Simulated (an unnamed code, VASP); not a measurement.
## Pm in two plane-wave programs

Wanted: the spread between two codes on one cell, functional and k mesh. The cell is taken from a series of runs on this material, whose earlier steps may have relaxed or scaled it; both programs get it as it stands.

Program: the unnamed code. Level of theory: plane waves, with VASP 6.6.1 beside it; single point at PBEsol. Results are calculated unless marked as measured.

In doubt: a part-filled 4f shell, where there is one, can sit in one of many states, so energies may not be the lowest and differences between runs may mislead; derivatives with an open 4f shell can jump between states, which bears on forces and vibrations.

**1. The structure**

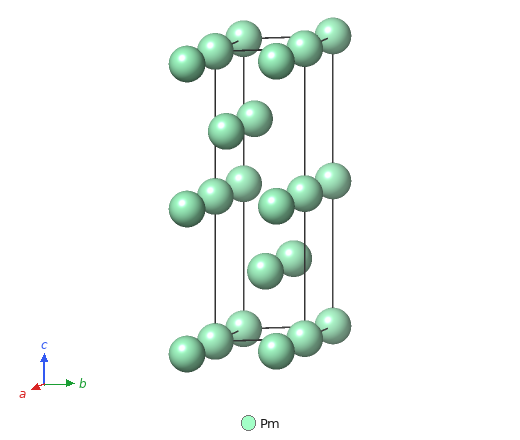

The cell as given, slightly off an axis (promethium light green). 2×1×1 cells are drawn. Some periodic images of atoms are drawn too.

**2. The unnamed code: single point, PBEsol**

The unnamed code runs on its default PAW (the set named soft_2) files.

A single point gives forces, pressure and levels at one fixed geometry, so differences don't come from the geometry; what else differs is listed under the comparison.

input.yaml reads:

```yaml
crystal:
  lattice:
    - [3.6761810624, 0.0, 0.0]
    - [-1.8380905312, 3.183666189, 0.0]
    - [0.0, 0.0, 11.79911146]
  atoms:
    - { symbol: Pm, position: [0.6666666667, 0.3333333333, 0.75], spin: 4.0 }
    - { symbol: Pm, position: [0.0, 0.0, 0.5], spin: 4.0 }
    - { symbol: Pm, position: [0.3333333333, 0.6666666667, 0.25], spin: 4.0 }
    - { symbol: Pm, position: [0.0, 0.0, 0.0], spin: 4.0 }
magnetization:
  spin_polarized: true
kpoints:
  mp_grid: { grid: [12, 12, 4] }
  band_path:
    path:
      - [[0.0, 0.0, 0.0], [0.5, 0.0, 0.0], [0.333333, 0.333333, 0.0], [0.0, 0.0, 0.0], [0.0, 0.0, 0.5], [0.5, 0.0, 0.5], [0.333333, 0.333333, 0.5], [0.0, 0.0, 0.5]]
      - [[0.5, 0.0, 0.5], [0.5, 0.0, 0.0]]
      - [[0.333333, 0.333333, 0.5], [0.333333, 0.333333, 0.0]]
    npoints: 10
scf:
  occupations: { method: fermi_dirac, width: 0.05 }
  n_extra_bands: 12
hamiltonian:
  xc: pbesol
  pseudopotentials: { kind: paw }
output:
  forces: true
  stress: true
  dos:
    projected: true
    de: 0.05
    e_range: [-30, 12]
    nscf_kmesh: { grid: [18, 18, 6] }
  fatbands: true
```

Run with:

```
dft run input.yaml --threads 2 --pin off --max-ram 4096MiB --backend cpu --events-out ev --progress --plain --runs-dir out
```

Numbers of over 12 decimals in the logs are rounded to 6 here.

The log of the run:

```text
Warning: the band count 42 (scf.n_extra_bands) hosts the net moment |M| = 16.0000 μB (N_el = 60) but caps the reachable moment at 2·n_bands − N_el = 24.0000 μB, below the 46 bands that the automatic rule leaves for it — a moment growing past the seed, or the majority channel's smearing tail, pins there with fewer empty majority states than that count leaves; raise or omit scf.n_extra_bands unless the cap is intended
Warning: where an SCF of this run starts from atoms to list the orders of its open shells, Pm (sites 0, 1, 2, 3, from 0) starts with 4.20 μB on its 4f shell, in the place of the 4.00 μB that the deck gives it: an open f shell starts with all that it can hold by Hund's first rule. To start from spheres of the given moment, type scf.initial_density.shell_occupations: []
Pm: projections on atomic orbitals take those of the free atom [Kr 4d10] 4f5 5s2 5p6 5d0 6s2, of charge +0.00 (hamiltonian.pseudopotentials.projection_atoms); the dataset's partial waves leave at most 2.4e-5 of an orbital's norm unspanned inside its sphere
scf.n_extra_bands = 12 over 30 filled bands (N_el = 60.0): the run solves 42 bands
Engine: dft, aarch64-unknown-linux-gnu
Pseudopotentials: kind: paw
Pseudopotential: Pm, paw, valence charge 15, recommended cutoff 590 eV (normal), Pm.paw
Functional definition: PBEsol
  exchange = pbesol_x
  correlation = pbesol_c
Crystal: 4 atoms, lattice volume = 138.094 Å³
Basis set: ecut = 590 eV, 4565 PW (Γ), exchange–correlation on 72×72×216 points (8 copies of the dense FFT grid, shifted against one another)
Bands: 42, of which v1, the nominal top of the filled ones, is band 30 counted from 1 (29 counted from 0)
Symmetry: 24 space group operations
Space group: P63/mmc (ITA 194), of the structure as read, at distance tolerance 5.2e-5 Å
Magnetic group: BNS 194.263 (UNI 1493), of the structure as read, at distance tolerance 5.2e-5 Å
k-points: 57 of 576
Non-local potential: Pm, projectors of the file, l = 0: 3, l = 1: 3, l = 2: 3, l = 3: 4
PAW form: soft (Blöchl's): semilocal exchange-correlation on the pseudo side does not see the compensation charge
PAW frozen core: Pm, as the file was generated: its core relaxes under this functional
PAW one-centre angular grid: Pm, 590 points (default); XC on 64 Gauss nodes
Initial density: superposition of atomic densities (chi_scale 0.1, normalization cell)
Starting moments: Σ|m| = 16 μB on 4 of 4 sites
Initial wavefunctions: pseudopotential atomic-orbital guess
Functional: x = pbesol(κ = 0.804, μ = 0.123457), c = pbesol(β = 0.046)
iter 1 solved again at ethr=1.44e-3 eV; its pass at ethr=3.10e-3 eV (dr2=8.62e-1 eV) is discarded
SCF iter   1: F=—  HF=-30695.988444 eV  |F-HF|=—  |Δ(HF+E_count)|=         —  Δρ=2.73e-2 (↑2.73e-2 ↓2.56e-2)  dr2=8.52e-1  dr2_m=5.22e-1  M=12.341 μB ∫|m|=18.033 μB  β_m=0.30  ethr=1.44e-3  ⟨swp⟩=1.0  Hψ=23536  notcnv=0
Mixer restart at iter 1: flushing history
preconditioner: auto → Kerker (q_TF=auto, 2.374 Å⁻¹)  [metal: Δε(μ)=0.000 eV  Ē_g=11.766 eV  σ=0.050 eV  W_gap=0.00  n_scr=38 (ndim 8)  ℏωp=22.8 eV  f_vac=0.000  D(μ)=49.83/eV (n_scr^D=1254)]
spin=Collinear: Kerker preconditioning applied to the charge; magnetization (m = ρ↑ − ρ↓) channel mixes plain (no charge-response kernel on spin).
SCF iter   2: F=—  HF=-30699.855859 eV  |F-HF|=—  |Δ(HF+E_count)|=    3.87e0  Δρ=2.38e-2 (↑2.38e-2 ↓8.23e-3)  dr2=2.40e-1  dr2_m=2.39e-1  M=13.784 μB ∫|m|=18.111 μB  β_m=0.44  ethr=1.42e-3  ⟨swp⟩=3.7  Hψ=10159  notcnv=0  defer=5
SCF iter   3: F=—  HF=-30701.853799 eV  |F-HF|=—  |Δ(HF+E_count)|=         —  Δρ=5.45e-2 (↑5.45e-2 ↓4.94e-3)  dr2=2.51e-1  dr2_m=9.53e-1  M=15.097 μB ∫|m|=18.101 μB  β_m=1.00  ethr=3.99e-4  ⟨swp⟩=4.9  Hψ=13253  notcnv=0  defer=77  κ⁻¹=1.0e0(r=1)
SCF iter   4: F=—  HF=-30703.025073 eV  |F-HF|=—  |Δ(HF+E_count)|=    1.17e0  Δρ=3.68e-2 (↑3.68e-2 ↓7.95e-3)  dr2=8.55e-2  dr2_m=4.75e-1  M=17.494 μB ∫|m|=17.855 μB  β_m=0.44  ethr=8.33e-5  ⟨swp⟩=6.8  Hψ=19191  notcnv=1  defer=223
SCF iter   5: F=—  HF=-30703.352021 eV  |F-HF|=—  |Δ(HF+E_count)|=   3.27e-1  Δρ=2.77e-2 (↑2.77e-2 ↓7.81e-3)  dr2=4.47e-2  dr2_m=2.91e-1  M=18.393 μB ∫|m|=18.410 μB  β_m=0.45  ethr=8.33e-5  ⟨swp⟩=4.8  Hψ=10577  notcnv=1  defer=203
SCF iter   6: F=—  HF=-30703.852667 eV  |F-HF|=—  |Δ(HF+E_count)|=   5.01e-1  Δρ=9.03e-3 (↑9.03e-3 ↓4.57e-3)  dr2=7.02e-3  dr2_m=4.18e-2  M=19.995 μB ∫|m|=19.995 μB  β_m=0.74  ethr=7.45e-5  ⟨swp⟩=6.5  Hψ=16469  notcnv=0  defer=239
SCF iter   7: F=—  HF=-30703.948602 eV  |F-HF|=—  |Δ(HF+E_count)|=   9.59e-2  Δρ=6.38e-3 (↑6.38e-3 ↓2.47e-3)  dr2=5.81e-3  dr2_m=1.94e-2  M=20.626 μB ∫|m|=20.627 μB  β_m=0.80  ethr=1.17e-5  ⟨swp⟩=6.3  Hψ=15350  notcnv=0  defer=173
SCF iter   8: F=—  HF=-30703.892786 eV  |F-HF|=—  |Δ(HF+E_count)|=   5.58e-2  Δρ=1.09e-2 (↑1.09e-2 ↓1.87e-3)  dr2=3.62e-2  dr2_m=4.14e-2  M=20.868 μB ∫|m|=20.868 μB  β_m=0.60  ethr=9.68e-6  ⟨swp⟩=6.4  Hψ=13887  notcnv=0  defer=171  recentre
[...]
SCF iter  36: F=—  HF=-30704.016698 eV  |F-HF|=—  |Δ(HF+E_count)|=   3.49e-7  Δρ=3.11e-4 (↑3.11e-4 ↓9.15e-7)  dr2=7.41e-6  dr2_m=3.07e-5  M=21.344 μB ∫|m|=21.344 μB  β_m=0.12  ethr=1.16e-11  ⟨swp⟩=3.7  Hψ=10557  notcnv=0  defer=134
SCF iter  37: F=—  HF=-30704.016698 eV  |F-HF|=—  |Δ(HF+E_count)|=   3.05e-8  Δρ=3.17e-4 (↑3.17e-4 ↓1.11e-6)  dr2=7.63e-6  dr2_m=3.18e-5  M=21.345 μB ∫|m|=21.345 μB  β_m=0.06  ethr=1.16e-11  ⟨swp⟩=4.3  Hψ=10942  notcnv=0  defer=134
SCF iter  38: F=—  HF=-30704.016686 eV  |F-HF|=—  |Δ(HF+E_count)|=   1.23e-5  Δρ=2.73e-4 (↑2.73e-4 ↓9.02e-6)  dr2=7.68e-6  dr2_m=2.37e-5  M=21.345 μB ∫|m|=21.345 μB  β_m=0.10  ethr=1.16e-11  ⟨swp⟩=7.3  Hψ=15752  notcnv=0  defer=134
SCF iter  39: F=—  HF=-30704.016694 eV  |F-HF|=—  |Δ(HF+E_count)|=   8.11e-6  Δρ=2.18e-4 (↑2.18e-4 ↓9.62e-6)  dr2=5.05e-6  dr2_m=1.51e-5  M=21.336 μB ∫|m|=21.336 μB  β_m=0.67  ethr=1.16e-11  ⟨swp⟩=6.5  Hψ=17687  notcnv=0  defer=134
SCF iter  40: F=—  HF=-30704.016558 eV  |F-HF|=—  |Δ(HF+E_count)|=   1.37e-4  Δρ=3.98e-4 (↑3.98e-4 ↓2.01e-5)  dr2=2.73e-5  dr2_m=5.06e-5  M=21.330 μB ∫|m|=21.330 μB  β_m=0.68  ethr=1.16e-11  ⟨swp⟩=9.2  Hψ=18063  notcnv=2  defer=134  recentre
SCF iter  41: F=—  HF=-30704.016674 eV  |F-HF|=—  |Δ(HF+E_count)|=   1.16e-4  Δρ=2.16e-4 (↑2.16e-4 ↓1.82e-5)  dr2=6.47e-6  dr2_m=1.49e-5  M=21.332 μB ∫|m|=21.333 μB  β_m=0.92  ethr=1.16e-11  ⟨swp⟩=8.2  Hψ=15947  notcnv=2  defer=134
SCF iter  42: F=—  HF=-30704.016691 eV  |F-HF|=—  |Δ(HF+E_count)|=   1.71e-5  Δρ=1.22e-4 (↑1.22e-4 ↓7.84e-6)  dr2=3.01e-6  dr2_m=4.79e-6  M=21.339 μB ∫|m|=21.339 μB  β_m=0.87  ethr=1.16e-11  ⟨swp⟩=6.3  Hψ=16986  notcnv=0  defer=134
SCF iter  43: F=—  HF=-30704.016708 eV  |F-HF|=—  |Δ(HF+E_count)|=   1.74e-5  Δρ=2.12e-5 (↑2.12e-5 ↓4.43e-6)  dr2=3.91e-8  dr2_m=1.60e-7  M=21.342 μB ∫|m|=21.342 μB  β_m=0.94  ethr=1.16e-11  ⟨swp⟩=7.5  Hψ=15318  notcnv=2  defer=134
SCF iter  44: F=—  HF=-30704.016708 eV  |F-HF|=—  |Δ(HF+E_count)|=   9.71e-8  Δρ=1.02e-5 (↑1.02e-5 ↓1.18e-6)  dr2=2.57e-8  dr2_m=3.42e-8  M=21.343 μB ∫|m|=21.343 μB  β_m=0.97  ethr=1.16e-11  ⟨swp⟩=4.6  Hψ=11836  notcnv=0  defer=134
SCF iter  45: F=-30704.016708 eV  HF=-30704.016708 eV  |F-HF|=1.33e-9  |Δ(HF+E_count)|=   1.85e-7  Δρ=2.46e-6 (↑2.46e-6 ↓1.49e-7)  dr2=1.97e-9  dr2_m=1.93e-9  M=21.344 μB ∫|m|=21.344 μB  ethr=1.16e-11  ⟨swp⟩=13.7  Hψ=29739  notcnv=0
SCF 1 converged in 45 iterations: F = -30704.016708 eV  dr2 = 1.97e-9
  greatest PAW one-centre occupation: 0.969 electrons in one spin orbital (limit 2), on the Pm atom at site 3 (counted from 0), in its partial waves of l = 0
WARN: the bands leave out some 1.082e0 electrons a cell, over the threshold 1e-3 (by scf.eigensolver.empty_state_threshold): the first level above them, at 11.2468 eV, would hold 8.240e-1 of 1 at k-index 1 (spin ↑), k = (0.0000, 0.0000, 0.2500) — raise scf.n_extra_bands (try 59 bands in all)
NSCF: frozen V_eff on 93 k-points
NSCF: frozen V_eff on 148 k-points
SCF converged after 45 iterations
Magnetization: 21.3439 μB (40.6720 up, 19.3280 down)
Absolute magnetization: 21.3440 μB (∫|ρ↑−ρ↓|, with the PAW one-centre terms)
Spin contamination: 0.0308 ħ² per cell (⟨S²⟩ above its minimum at these occupations)
Per-site moments (μB) at R_I (Å): [(4.943549, 1.499025), (4.965444, 1.499025), (4.943549, 1.499025), (4.965444, 1.499025)]
Free energy (F): -30704.016708 eV
Harris-Foulkes:  -30704.016708 eV  (|F-HF|=1.33e-9)
Internal energy: -30703.879370 eV  (E = F + TS)
E sigma→0 (E₀):  -30703.948039 eV
Entropy (-TS):   -0.137339 eV (-34.335 meV/atom)
Fermi energy:    11.323965 eV
--- Per-component energies (eV) ---
  E_band       = -73.007396
  E_kinetic    = 1369.824712
  E_local      = -5643.899761  (includes V_loc(G=0)·N_el)
  E_nonlocal   = 2059.326358
  E_hartree    = 1895.312547
  E_xc         = -2207.486213
  E_vxc        = -783.782660  (∫ρ·V_xc dr)
  E_paw        = -22429.447834  (= ΣΔE_a, less E_core_relax)
  E_vpaw       = -865.101508  (= ΣTr[D̂ρ^β], less what the cores' own moments, if any, meet on the grid)
  E_core_relax = -0.111438  (the energy of the cores' relaxation)
  E_aug_tail   = -0.001627  (compensation charges beyond the density's cutoff)
  E_ewald      = -5747.396113
  E_smearing   = -0.137339  (= −TS)
  E_closure    = -0.000000  (closes the sum)
  Σ components = -30704.016708   (vs F -30704.016708, Δ=0.00e0)
--- Forces (eV/Å), atoms counted from 1 ---
  atom   1  Pm     0.00000000    -0.00000000     0.00000000
  atom   2  Pm     0.00000000     0.00000000     0.00000000
  atom   3  Pm    -0.00000000    -0.00000000     0.00000000
  atom   4  Pm     0.00000000     0.00000000     0.00000000
  max |Σ_I F_I| component: 2.31e-18 eV/Å
--- Stress (GPa, compression-positive) ---
       -1.274692      -0.000000       0.000000
        0.000000      -1.274692       0.000000
        0.000000       0.000000      -1.266302
  P = ⅓ Tr σ = -1.2719 GPa (-12.719 kbar)
--- Band table (eV; the first three rows and the last of 114) ---
  k-point 0 ↑: bands = [... 26 lower, 10.9756, 11.0444, 11.0444, 11.0606, 11.0616, 11.0625, 11.0635, 11.0704, ... 8 higher]
  k-point 1 ↑: bands = [... 26 lower, 11.0056, 11.0346, 11.0346, 11.0457, 11.0531, 11.0610, 11.0629, 11.0710, ... 8 higher]
  k-point 2 ↑: bands = [... 26 lower, 11.0132, 11.0132, 11.0398, 11.0398, 11.0618, 11.0618, 11.0720, 11.0720, ... 8 higher]
  k-point 56 ↓: bands = [... 26 lower, 13.1966, 13.1966, 14.0299, 14.0299, 14.0446, 14.0446, 14.0541, 14.0541, ... 8 higher]
```

Elapsed: 5.2 min, on 2 threads of Arm Neoverse V2, shared host; peak memory 1.6 GiB.

[end of part 1 of 2]

[Lines on the potential files, build, host, timing and source positions are cut from VASP's logs without a mark.]

[Logs are printed without paths, hosts, clocks, repeated set-up lines and the standing remarks that a program may print on its own settings, such as how far it seeks lower states.]

[Hosts, paths, dates, database ids (printed as entryN), source tags and the programs' standing remarks are cut or masked in the printed files.]
